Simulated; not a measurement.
**SrTiO$_{3}$: geometry relaxation (part 1 of 2)**

The run: geometry relaxation of SrTiO$_{3}$ (10 atoms in the cell). Method and program: DFT PBE+U, scalar-relativistic, plane waves, PAW, Ueff = 5 eV on Ti d, no spin polarisation.

The structure derives from a Materials Project entry. It belongs to a series of runs on one base structure; here: Eu -> Sr on all its sites, cell and atoms relaxed.

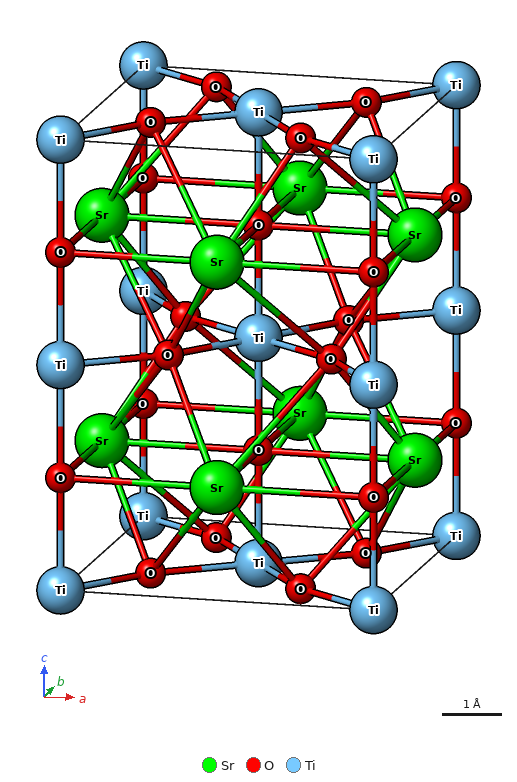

**Figure 1.** The structure as given in the input (ball-and-stick view of the cell 2 times as large as that of the calculation, set on its symmetry axes, seen slightly off an axis). An atom can appear more than once, as a periodic image.

The input
```yaml
crystal:
  lattice:
    - [-2.7638762318, 2.7638762318, 3.960553372]
    - [2.7638762318, -2.7638762318, 3.960553372]
    - [2.7638762318, 2.7638762318, -3.960553372]
  atoms:
    - { symbol: Sr, position: [0.75, 0.25, 0.5] }
    - { symbol: Sr, position: [0.25, 0.75, 0.5] }
    - { symbol: O, position: [0.75, 0.75, 0.0] }
    - { symbol: O, position: [0.25, 0.25, 0.0] }
    - { symbol: O, position: [0.2112089147, 0.7112089147, 0.9224178294] }
    - { symbol: O, position: [0.7887910853, 0.2887910853, 0.0775821706] }
    - { symbol: O, position: [0.7112089147, 0.7887910853, 0.5] }
    - { symbol: O, position: [0.2887910853, 0.2112089147, 0.5] }
    - { symbol: Ti, position: [0.0, 0.0, 0.0] }
    - { symbol: Ti, position: [0.5, 0.5, 0.0] }
basis:
  ecutwfc: 420
kpoints:
  mp_grid: { grid: [6, 6, 6] }
hamiltonian:
  xc: pbe
  hubbard: { sites: [{ species: Ti, l: d, u_eff: 5.0 }] }
scf:
  occupations: { method: gaussian, width: 0.02 }
output:
  forces: true
  stress: true
  eigenvalues: true
relax:
  adjacent_minimum: "off"
  f_tol: 0.01
  max_steps: 50
  cell: { stress_tol: 0.1 }
```

Launch command:
```bash
dft run input.yaml --threads 8 --pin off --max-ram 14336MiB --backend cpu --events-out ev --progress --plain --runs-dir out
```

The program's output
```
Sr: projections on atomic orbitals take those of the free atom [Ar 3d10] 4s2 4p6 5s2, of charge +0.00 (hamiltonian.pseudopotentials.projection_atoms); the dataset's partial waves leave at most 2.8e-6 of an orbital's norm unspanned inside its sphere
O: projections on atomic orbitals take those of the free atom [He] 2s2 2p4, of charge +0.00 (hamiltonian.pseudopotentials.projection_atoms); the dataset's partial waves leave at most 1.9e-8 of an orbital's norm unspanned inside its sphere
Ti: projections on atomic orbitals take those of the free atom [Ne] 3s2 3p6 3d2 4s2, of charge +0.00 (hamiltonian.pseudopotentials.projection_atoms); the dataset's partial waves leave at most 4.1e-7 of an orbital's norm unspanned inside its sphere
Engine: dft, aarch64-unknown-linux-gnu
Pseudopotentials: kind: paw
Pseudopotential: Sr, paw, valence charge 10, recommended cutoff 420 eV (normal), Sr.paw
Pseudopotential: O, paw, valence charge 6, recommended cutoff 420 eV (normal), O.paw
Pseudopotential: Ti, paw, valence charge 12, recommended cutoff 420 eV (normal), Ti.paw
Functional definition: PBE
  parameter kappa = 0.804
  parameter beta = 0.06672455060314922
  exchange = pbe_x(kappa = kappa, mu = beta*pi^2/3)
  correlation = pbe_c(beta = beta)
Crystal: 10 atoms, lattice volume = 121.019 Å³
Basis set: ecut = 420 eV, 2365 PW (Γ), exchange–correlation on 80×80×80 points (8 copies of the dense FFT grid, shifted against one another)
Bands: 50, of which v1, the nominal top of the filled ones, is band 40 counted from 1 (39 counted from 0)
Symmetry: 16 space group operations
Space group: I4/mcm (ITA 140), of the structure as read, at distance tolerance 4.9e-5 Å
k-points: 30 of 216
Non-local potential: Sr, projectors of the file, l = 0: 3, l = 1: 2, l = 2: 2
Non-local potential: O, projectors of the file, l = 0: 2, l = 1: 2, l = 2: 1
Non-local potential: Ti, projectors of the file, l = 0: 3, l = 1: 2, l = 2: 3, l = 3: 1
PAW form: soft (Blöchl's): semilocal exchange-correlation on the pseudo side does not see the compensation charge
PAW one-centre angular grid: Sr, 110 points (default); XC on 64 Gauss nodes
PAW one-centre angular grid: O, 110 points (default); XC on 64 Gauss nodes
PAW one-centre angular grid: Ti, 590 points (default); XC on 64 Gauss nodes
Initial density: superposition of atomic densities (chi_scale 0.1, normalization cell, long waves of neutral atoms under a Hubbard term (reshape's long-wave potential 0.00 eV rms, cloud 2.61 Å wide))
Initial wavefunctions: pseudopotential atomic-orbital guess
Functional: x = pbe(κ = 0.804, μ = 0.2195149727645171), c = pbe(β = 0.06672455060314922)
SCF iter   1: F=—  HF=-15501.789598 eV  |F-HF|=—  |Δ(HF+E_count)|=         —  Δρ=6.75e-2  dr2=7.32e0  ethr=3.10e-3  ⟨swp⟩=9.0  Hψ=7430  notcnv=0  defer=1
preconditioner: auto → Resta (q_TF=auto, 2.546 Å⁻¹)  ε∞=4.8  [insulator: Δε(μ)=3.867 eV  Ē_g=13.466 eV  σ=0.020 eV  W_gap=1.00  n_scr=26 (ndim 8)  ℏωp=26.1 eV  f_vac=0.000  D(μ)=0.00/eV (n_scr^D=0)  ε∞_Penn≈4.8]
SCF iter   2: F=—  HF=-15500.462130 eV  |F-HF|=—  |Δ(HF+E_count)|=    1.33e0  Δρ=3.69e-2  dr2=1.26e0  ethr=3.10e-3  ⟨swp⟩=3.4  Hψ=3417  notcnv=0  defer=75
SCF iter   3: F=—  HF=-15500.335200 eV  |F-HF|=—  |Δ(HF+E_count)|=   1.27e-1  Δρ=1.61e-2  dr2=3.46e-1  ethr=1.57e-3  ⟨swp⟩=2.3  Hψ=2365  notcnv=0  defer=75
SCF iter   4: F=—  HF=-15500.355154 eV  |F-HF|=—  |Δ(HF+E_count)|=   2.00e-2  Δρ=6.63e-3  dr2=3.91e-2  ethr=4.33e-4  ⟨swp⟩=2.6  Hψ=2700  notcnv=0  defer=75
SCF iter   5: F=—  HF=-15500.362563 eV  |F-HF|=—  |Δ(HF+E_count)|=   7.41e-3  Δρ=1.83e-3  dr2=3.75e-3  ethr=4.88e-5  ⟨swp⟩=3.8  Hψ=2625  notcnv=0  defer=58
SCF iter   6: F=—  HF=-15500.363431 eV  |F-HF|=—  |Δ(HF+E_count)|=   8.68e-4  Δρ=7.58e-4  dr2=5.71e-4  ethr=4.68e-6  ⟨swp⟩=2.0  Hψ=2439  notcnv=0  defer=58
SCF iter   7: F=—  HF=-15500.363408 eV  |F-HF|=—  |Δ(HF+E_count)|=   2.35e-5  Δρ=2.16e-4  dr2=4.83e-5  ethr=7.14e-7  ⟨swp⟩=2.2  Hψ=2337  notcnv=0  defer=56
SCF iter   8: F=—  HF=-15500.363435 eV  |F-HF|=—  |Δ(HF+E_count)|=   2.74e-5  Δρ=5.15e-5  dr2=3.19e-6  ethr=6.04e-8  ⟨swp⟩=2.0  Hψ=2219  notcnv=0  defer=56
SCF iter   9: F=—  HF=-15500.363439 eV  |F-HF|=—  |Δ(HF+E_count)|=   4.08e-6  Δρ=9.91e-6  dr2=1.42e-7  ethr=3.99e-9  ⟨swp⟩=2.0  Hψ=2321  notcnv=0  defer=56
SCF iter  10: F=-15500.363440 eV  HF=-15500.363440 eV  |F-HF|=2.55e-9  |Δ(HF+E_count)|=   1.66e-7  Δρ=2.54e-6  dr2=9.76e-9  ethr=1.25e-10  ⟨swp⟩=15.0  Hψ=7286  notcnv=0
SCF 1 converged in 10 iterations: F = -15500.363440 eV  dr2 = 9.76e-9
  greatest PAW one-centre occupation: 0.999 electrons in one spin orbital (limit 2), on the Ti atom at site 9 (counted from 0), in its partial waves of l = 0
relax step   1: F+E_penalty+E_count = -15500.36343964 eV  Δ(F+E_penalty+E_count) = +0.000e0 eV  max|allowed force component| = 7.941e-2 eV/Å  Δτ_max = 0.0000 Å  P = +2.408 GPa  Ω = 121.019 Å³  (10 SCF iters, dr2 threshold 1.00e-7 eV, accepted)
Crystal: 10 atoms, lattice volume = 122.915 Å³
Basis set: ecut = 420 eV, 2421 PW (Γ), exchange–correlation on 80×80×80 points (8 copies of the dense FFT grid, shifted against one another)
Initial density: handed on by an earlier stage of this run
Initial wavefunctions: those handed on with the density
iter 1 solved again at ethr=1.00e-5 eV; its pass at ethr=3.10e-3 eV (dr2=8.03e-3 eV) is discarded
SCF iter   1: F=—  HF=-15500.379860 eV  |F-HF|=—  |Δ(HF+E_count)|=         —  Δρ=2.81e-3  dr2=8.08e-3  ethr=1.00e-5  ⟨swp⟩=2.7  Hψ=6818  notcnv=0
preconditioner: auto → Resta (q_TF=auto, 2.540 Å⁻¹)  ε∞=5.7  [insulator: Δε(μ)=2.555 eV  Ē_g=11.917 eV  σ=0.020 eV  W_gap=1.00  n_scr=26 (ndim 8)  ℏωp=25.9 eV  f_vac=0.001  D(μ)=0.00/eV (n_scr^D=0)  ε∞_Penn≈5.7]
SCF iter   2: F=—  HF=-15500.379133 eV  |F-HF|=—  |Δ(HF+E_count)|=   7.27e-4  Δρ=1.50e-3  dr2=2.15e-3  ethr=1.00e-5  ⟨swp⟩=2.2  Hψ=2331  notcnv=0
SCF iter   3: F=—  HF=-15500.379071 eV  |F-HF|=—  |Δ(HF+E_count)|=   6.16e-5  Δρ=8.22e-4  dr2=7.37e-4  ethr=2.68e-6  ⟨swp⟩=2.3  Hψ=2436  notcnv=0
SCF iter   4: F=—  HF=-15500.379105 eV  |F-HF|=—  |Δ(HF+E_count)|=   3.40e-5  Δρ=2.62e-4  dr2=7.93e-5  ethr=9.22e-7  ⟨swp⟩=2.6  Hψ=2405  notcnv=0
SCF iter   5: F=—  HF=-15500.379113 eV  |F-HF|=—  |Δ(HF+E_count)|=   7.79e-6  Δρ=8.04e-5  dr2=7.07e-6  ethr=9.91e-8  ⟨swp⟩=2.2  Hψ=2105  notcnv=0
SCF iter   6: F=-15500.379113 eV  HF=-15500.379113 eV  |F-HF|=1.19e-7  |Δ(HF+E_count)|=   1.23e-7  Δρ=1.75e-5  dr2=3.88e-7  ethr=1.25e-9  ⟨swp⟩=5.7  Hψ=7028  notcnv=0
SCF 2 converged in 6 iterations: F = -15500.379113 eV  dr2 = 3.88e-7
relax step   2: F+E_penalty+E_count = -15500.37911316 eV  Δ(F+E_penalty+E_count) = -1.567e-2 eV  max|allowed force component| = 4.736e-2 eV/Å  Δτ_max = 0.0285 Å  P = -0.252 GPa  Ω = 122.915 Å³  energy of the carried Pulay correction = -6.792e-3 eV  (6 SCF iters, dr2 threshold 1.00e-6 eV, accepted)
Crystal: 10 atoms, lattice volume = 123.015 Å³
iter 1 solved again at ethr=1.32e-6 eV; its pass at ethr=3.10e-3 eV (dr2=1.06e-3 eV) is discarded
SCF iter   1: F=—  HF=-15500.382182 eV  |F-HF|=—  |Δ(HF+E_count)|=         —  Δρ=1.15e-3  dr2=1.06e-3  ethr=1.32e-6  ⟨swp⟩=2.3  Hψ=6224  notcnv=0
preconditioner: auto → Resta (q_TF=auto, 2.539 Å⁻¹)  ε∞=5.7  [insulator: Δε(μ)=2.568 eV  Ē_g=11.955 eV  σ=0.020 eV  W_gap=1.00  n_scr=26 (ndim 8)  ℏωp=25.9 eV  f_vac=0.000  D(μ)=0.00/eV (n_scr^D=0)  ε∞_Penn≈5.7]
SCF iter   2: F=—  HF=-15500.382209 eV  |F-HF|=—  |Δ(HF+E_count)|=   2.70e-5  Δρ=6.79e-4  dr2=4.08e-4  ethr=1.32e-6  ⟨swp⟩=1.3  Hψ=1509  notcnv=0
SCF iter   3: F=—  HF=-15500.382247 eV  |F-HF|=—  |Δ(HF+E_count)|=   3.75e-5  Δρ=2.76e-4  dr2=8.71e-5  ethr=5.11e-7  ⟨swp⟩=2.3  Hψ=2118  notcnv=0
SCF iter   4: F=—  HF=-15500.382227 eV  |F-HF|=—  |Δ(HF+E_count)|=   1.93e-5  Δρ=7.00e-5  dr2=4.74e-6  ethr=1.09e-7  ⟨swp⟩=2.0  Hψ=2263  notcnv=0
SCF iter   5: F=—  HF=-15500.382228 eV  |F-HF|=—  |Δ(HF+E_count)|=   1.10e-6  Δρ=2.79e-5  dr2=6.61e-7  ethr=5.93e-9  ⟨swp⟩=2.0  Hψ=2361  notcnv=0
SCF iter   6: F=—  HF=-15500.382229 eV  |F-HF|=—  |Δ(HF+E_count)|=   2.68e-7  Δρ=1.32e-5  dr2=2.14e-7  ethr=2.57e-10  ⟨swp⟩=7.5  Hψ=6672  notcnv=0
SCF iter   7: F=-15500.382229 eV  HF=-15500.382229 eV  |F-HF|=1.91e-9  |Δ(HF+E_count)|=   2.95e-8  Δρ=4.23e-6  dr2=2.19e-8  ethr=2.57e-10  ⟨swp⟩=4.9  Hψ=5039  notcnv=0
SCF 3 converged in 7 iterations: F = -15500.382229 eV  dr2 = 2.19e-8
relax step   3: F+E_penalty+E_count = -15500.38222868 eV  Δ(F+E_penalty+E_count) = -3.116e-3 eV  max|allowed force component| = 2.747e-2 eV/Å  Δτ_max = 0.0174 Å  P = -0.319 GPa  Ω = 123.015 Å³  energy of the carried Pulay correction = -7.147e-3 eV  (7 SCF iters, dr2 threshold 2.06e-7 eV, accepted)
Crystal: 10 atoms, lattice volume = 122.868 Å³
iter 1 solved again at ethr=2.80e-6 eV; its pass at ethr=3.10e-3 eV (dr2=2.24e-3 eV) is discarded
SCF iter   1: F=—  HF=-15500.384900 eV  |F-HF|=—  |Δ(HF+E_count)|=         —  Δρ=1.72e-3  dr2=2.22e-3  ethr=2.80e-6  ⟨swp⟩=2.7  Hψ=6317  notcnv=0
preconditioner: auto → Resta (q_TF=auto, 2.540 Å⁻¹)  ε∞=5.7  [insulator: Δε(μ)=2.555 eV  Ē_g=11.991 eV  σ=0.020 eV  W_gap=1.00  n_scr=26 (ndim 8)  ℏωp=25.9 eV  f_vac=0.000  D(μ)=0.00/eV (n_scr^D=0)  ε∞_Penn≈5.7]
SCF iter   2: F=—  HF=-15500.384971 eV  |F-HF|=—  |Δ(HF+E_count)|=   7.08e-5  Δρ=1.00e-3  dr2=8.60e-4  ethr=2.77e-6  ⟨swp⟩=1.0  Hψ=1500  notcnv=0
SCF iter   3: F=—  HF=-15500.385112 eV  |F-HF|=—  |Δ(HF+E_count)|=   1.41e-4  Δρ=6.02e-4  dr2=3.93e-4  ethr=1.08e-6  ⟨swp⟩=2.1  Hψ=2192  notcnv=0
SCF iter   4: F=—  HF=-15500.385044 eV  |F-HF|=—  |Δ(HF+E_count)|=   6.83e-5  Δρ=8.87e-5  dr2=8.72e-6  ethr=4.91e-7  ⟨swp⟩=2.0  Hψ=2283  notcnv=0
SCF iter   5: F=—  HF=-15500.385042 eV  |F-HF|=—  |Δ(HF+E_count)|=   2.26e-6  Δρ=4.41e-5  dr2=1.71e-6  ethr=1.09e-8  ⟨swp⟩=2.0  Hψ=2375  notcnv=0
SCF iter   6: F=—  HF=-15500.385042 eV  |F-HF|=—  |Δ(HF+E_count)|=   8.07e-7  Δρ=2.36e-5  dr2=5.80e-7  ethr=2.14e-9  ⟨swp⟩=2.0  Hψ=2388  notcnv=0
SCF iter   7: F=-15500.385042 eV  HF=-15500.385042 eV  |F-HF|=1.66e-8  |Δ(HF+E_count)|=   3.45e-8  Δρ=5.41e-6  dr2=3.64e-8  ethr=3.30e-10  ⟨swp⟩=6.9  Hψ=5881  notcnv=0
SCF 4 converged in 7 iterations: F = -15500.385042 eV  dr2 = 3.64e-8
relax step   4: F+E_penalty+E_count = -15500.38504240 eV  Δ(F+E_penalty+E_count) = -2.814e-3 eV  max|allowed force component| = 2.965e-3 eV/Å  Δτ_max = 0.0256 Å  P = -0.005 GPa  Ω = 122.868 Å³  energy of the carried Pulay correction = -6.625e-3 eV  (7 SCF iters, dr2 threshold 2.64e-7 eV, accepted)
Initial wavefunctions: pseudopotential atomic-orbital guess (no wavefunctions were taken with the density)
iter 1 solved again at ethr=6.28e-7 eV; its pass at ethr=3.10e-3 eV (dr2=5.02e-4 eV) is discarded
SCF iter   1: F=—  HF=-15500.391947 eV  |F-HF|=—  |Δ(HF+E_count)|=         —  Δρ=2.12e-4  dr2=3.84e-6  ethr=6.28e-7  ⟨swp⟩=4.1  Hψ=11060  notcnv=0
preconditioner: auto → Resta (q_TF=auto, 2.540 Å⁻¹)  ε∞=5.7  [insulator: Δε(μ)=2.557 eV  Ē_g=11.999 eV  σ=0.020 eV  W_gap=1.00  n_scr=26 (ndim 8)  ℏωp=25.9 eV  f_vac=0.000  D(μ)=0.00/eV (n_scr^D=0)  ε∞_Penn≈5.7]
SCF iter   2: F=—  HF=-15500.392196 eV  |F-HF|=—  |Δ(HF+E_count)|=   2.49e-4  Δρ=1.06e-4  dr2=1.33e-6  ethr=4.79e-9  ⟨swp⟩=2.0  Hψ=2400  notcnv=0
SCF iter   3: F=—  HF=-15500.392271 eV  |F-HF|=—  |Δ(HF+E_count)|=   7.48e-5  Δρ=4.26e-5  dr2=2.17e-7  ethr=1.66e-9  ⟨swp⟩=2.5  Hψ=2184  notcnv=0
SCF iter   4: F=—  HF=-15500.392283 eV  |F-HF|=—  |Δ(HF+E_count)|=   1.27e-5  Δρ=3.50e-6  dr2=5.74e-9  ethr=2.71e-10  ⟨swp⟩=2.0  Hψ=2400  notcnv=0
SCF iter   5: F=—  HF=-15500.392283 eV  |F-HF|=—  |Δ(HF+E_count)|=   3.07e-8  Δρ=7.94e-7  dr2=9.29e-10  ethr=7.18e-12  ⟨swp⟩=2.4  Hψ=2315  notcnv=0
SCF iter   6: F=-15500.392283 eV  HF=-15500.392283 eV  |F-HF|=1.67e-10  |Δ(HF+E_count)|=   1.99e-9  Δρ=4.37e-7  dr2=2.58e-10  ethr=1.00e-12  ⟨swp⟩=5.9  Hψ=5569  notcnv=0
SCF 5 converged in 6 iterations: F = -15500.392283 eV  dr2 = 2.58e-10
  greatest PAW one-centre occupation: 0.999 electrons in one spin orbital (limit 2), on the Ti atom at site 8 (counted from 0), in its partial waves of l = 0
relax step   5: F+E_penalty+E_count = -15500.39228340 eV  Δ(F+E_penalty+E_count) = -7.241e-3 eV  max|allowed force component| = 2.894e-3 eV/Å  Δτ_max = 0.0000 Å  P = +0.095 GPa  Ω = 122.868 Å³  stress off target by 1.12e-1 GPa  SCF on the basis re-selected at this cell (its energy is not comparable with the rows above)  (6 SCF iters)
basis re-selected at this cell: Δ(F+E_penalty+E_count) = -7.241e-3 eV, ΔP = +0.100 GPa vs the last step (what re-selecting the basis moved, of the pressure what is left beyond the Pulay correction that the steps carried, after the strain that the cell walked since its last selection, with what the two solves' SCF thresholds leave and, on support functions, any second-order correction that the steps lacked; it is no measure of the basis error at this ecutwfc). This SCF's stress stands 1.12e-1 GPa from its target on what of the cell is left free (relax.cell.stress_tol is 1.00e-1 GPa) and its largest allowed force component is 2.89e-3 eV/Å (relax.f_tol is 1.00e-2 eV/Å): not within both, so this SCF does not close the relaxation
Crystal: 10 atoms, lattice volume = 122.952 Å³
iter 1 solved again at ethr=1.06e-7 eV; its pass at ethr=3.10e-3 eV (dr2=8.52e-5 eV) is discarded
SCF iter   1: F=—  HF=-15500.392050 eV  |F-HF|=—  |Δ(HF+E_count)|=         —  Δρ=3.27e-4  dr2=8.41e-5  ethr=1.06e-7  ⟨swp⟩=2.5  Hψ=6429  notcnv=0
preconditioner: auto → Resta (q_TF=auto, 2.540 Å⁻¹)  ε∞=5.7  [insulator: Δε(μ)=2.550 eV  Ē_g=11.996 eV  σ=0.020 eV  W_gap=1.00  n_scr=26 (ndim 8)  ℏωp=25.9 eV  f_vac=0.000  D(μ)=0.00/eV (n_scr^D=0)  ε∞_Penn≈5.7]
SCF iter   2: F=—  HF=-15500.392052 eV  |F-HF|=—  |Δ(HF+E_count)|=   2.35e-6  Δρ=1.91e-4  dr2=3.07e-5  ethr=1.05e-7  ⟨swp⟩=1.6  Hψ=1530  notcnv=0
SCF iter   3: F=—  HF=-15500.392061 eV  |F-HF|=—  |Δ(HF+E_count)|=   9.27e-6  Δρ=1.39e-4  dr2=2.15e-5  ethr=3.83e-8  ⟨swp⟩=2.0  Hψ=2395  notcnv=0
SCF iter   4: F=—  HF=-15500.392058 eV  |F-HF|=—  |Δ(HF+E_count)|=   3.36e-6  Δρ=1.81e-5  dr2=2.44e-7  ethr=2.69e-8  ⟨swp⟩=2.0  Hψ=2022  notcnv=0
SCF iter   5: F=—  HF=-15500.392058 eV  |F-HF|=—  |Δ(HF+E_count)|=   1.60e-7  Δρ=1.14e-5  dr2=1.20e-7  ethr=3.05e-10  ⟨swp⟩=2.0  Hψ=2400  notcnv=0
SCF iter   6: F=-15500.392058 eV  HF=-15500.392058 eV  |F-HF|=4.32e-9  |Δ(HF+E_count)|=   6.83e-9  Δρ=2.57e-6  dr2=6.75e-9  ethr=3.90e-11  ⟨swp⟩=3.8  Hψ=6315  notcnv=0
SCF 6 converged in 6 iterations: F = -15500.392058 eV  dr2 = 6.75e-9
relax step   6: F+E_penalty+E_count = -15500.39205805 eV  Δ(F+E_penalty+E_count) = +2.254e-4 eV  max|allowed force component| = 1.752e-4 eV/Å  Δτ_max = 0.0047 Å  P = -0.003 GPa  Ω = 122.952 Å³  energy of the carried Pulay correction = -2.944e-4 eV  (6 SCF iters, dr2 threshold 3.12e-8 eV, accepted)
iter 1 solved again at ethr=6.19e-7 eV; its pass at ethr=3.10e-3 eV (dr2=4.95e-4 eV) is discarded
SCF iter   1: F=—  HF=-15500.392248 eV  |F-HF|=—  |Δ(HF+E_count)|=         —  Δρ=1.92e-5  dr2=3.61e-8  ethr=6.19e-7  ⟨swp⟩=4.1  Hψ=11049  notcnv=0
eigensolver tolerance schedule: the retry pair's looser diagonalisation over-reported the residual by 13704.04 of it (diagonalisation noise at an unbounded share of the residual, at the tolerance the schedule requests for it); recorded, not acted on — ethr = c·dr2/N_el stays at c = 1.0e-1
preconditioner: auto → Resta (q_TF=auto, 2.540 Å⁻¹)  ε∞=5.7  [insulator: Δε(μ)=2.552 eV  Ē_g=11.999 eV  σ=0.020 eV  W_gap=1.00  n_scr=26 (ndim 8)  ℏωp=25.9 eV  f_vac=0.000  D(μ)=0.00/eV (n_scr^D=0)  ε∞_Penn≈5.7]
SCF iter   2: F=—  HF=-15500.392250 eV  |F-HF|=—  |Δ(HF+E_count)|=   1.91e-6  Δρ=1.01e-5  dr2=1.49e-8  ethr=4.52e-11  ⟨swp⟩=4.0  Hψ=3924  notcnv=0
SCF iter   3: F=—  HF=-15500.392251 eV  |F-HF|=—  |Δ(HF+E_count)|=   8.37e-7  Δρ=5.01e-6  dr2=4.04e-9  ethr=1.86e-11  ⟨swp⟩=2.0  Hψ=2392  notcnv=0
SCF iter   4: F=—  HF=-15500.392251 eV  |F-HF|=—  |Δ(HF+E_count)|=   2.44e-7  Δρ=2.10e-6  dr2=8.95e-10  ethr=5.05e-12  ⟨swp⟩=2.4  Hψ=2459  notcnv=0
SCF iter   5: F=-15500.392251 eV  HF=-15500.392251 eV  |F-HF|=1.26e-8  |Δ(HF+E_count)|=   3.68e-8  Δρ=1.07e-6  dr2=2.38e-10  ethr=1.00e-12  ⟨swp⟩=5.5  Hψ=5470  notcnv=0
SCF 7 converged in 5 iterations: F = -15500.392251 eV  dr2 = 2.38e-10
relax step   7: F+E_penalty+E_count = -15500.39225111 eV  Δ(F+E_penalty+E_count) = -1.931e-4 eV  max|allowed force component| = 1.781e-4 eV/Å  Δτ_max = 0.0000 Å  P = -0.001 GPa  Ω = 122.952 Å³  stress off target by 1.19e-2 GPa  SCF on the basis re-selected at this cell (its energy is not comparable with the rows above)  (5 SCF iters)
```

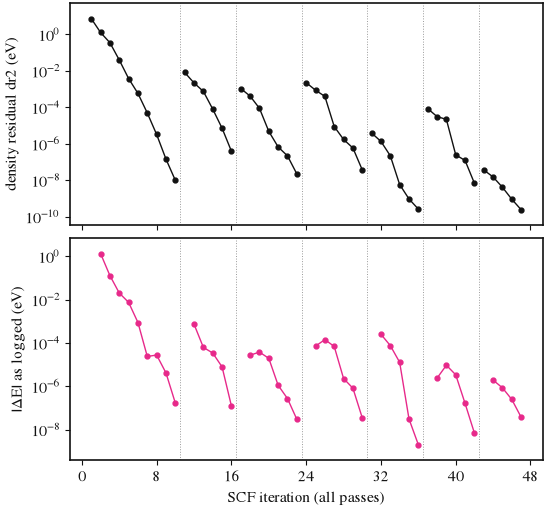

**Figure 2.** Convergence of the self-consistent field: density residual dr2 and size of the energy change against the SCF iteration. The dotted lines part the SCF passes of the relaxation: geometry steps, rejected trials and re-solves on a re-selected basis. The 7 passes take 5 to 10 iterations each, 47 in all.

Timing: the PBE+U cell relaxation behind this (10 atoms in its input) took 15 s (wall time) on 8 threads of Arm Neoverse V1, with a peak memory of 0.78 GiB. The host was shared, and the program was a development build.
